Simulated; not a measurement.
# Optical response of KTaO₃

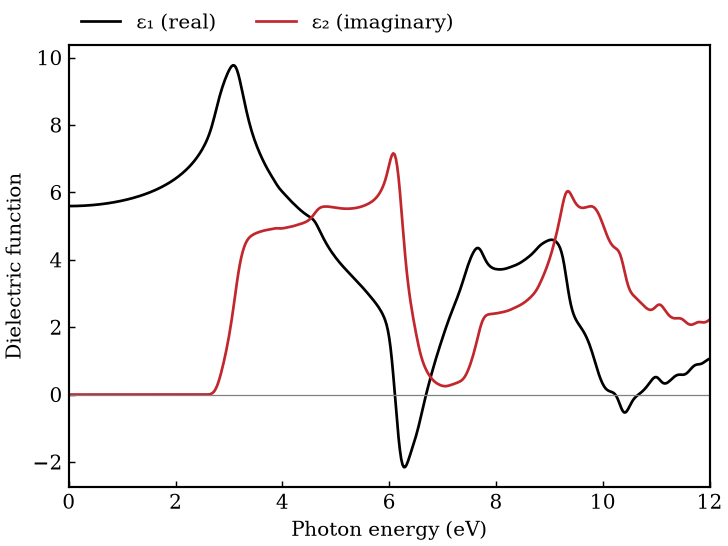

KTaO₃ (space group Pm3̄m, No. 221), with a = 3.988 Å. The response was computed with PBEsol, for independent particles, on a mesh of 8 × 8 × 8 k-points with the bands interpolated in between, with Gaussian lines of 0.17 eV full width.

With the ions held still, the dielectric constant at zero frequency is 5.59; its root, 2.36, is the refractive index between the lattice vibrations and the gap. ε₂ is largest at 6.1 eV, where it reaches 7.16, with a further clear peak at 9.3 eV. ε₁ first turns negative at 6.1 eV. The smallest vertical gap is 2.77 eV; what little ε₂ shows below it comes from the line width.

Excitons are missing, so measured absorption is stronger near its onset. Local fields are left out too. The smallest gap of all, 2.14 eV, is indirect; the weak absorption that sets in there needs phonons and is missing here. PBEsol as a rule gives too small gaps, so direct absorption probably starts at a higher energy in the real crystal. Spin–orbit coupling, sizeable for Ta, isn't included.

The run (SCF, optical response and bands, PBEsol, KTaO3, 5 atoms, k-mesh 6×6×6, cutoff 420 eV, dense mesh 8×8×8) took 29 s on 4 threads of AMD EPYC (Zen 3), shared host.
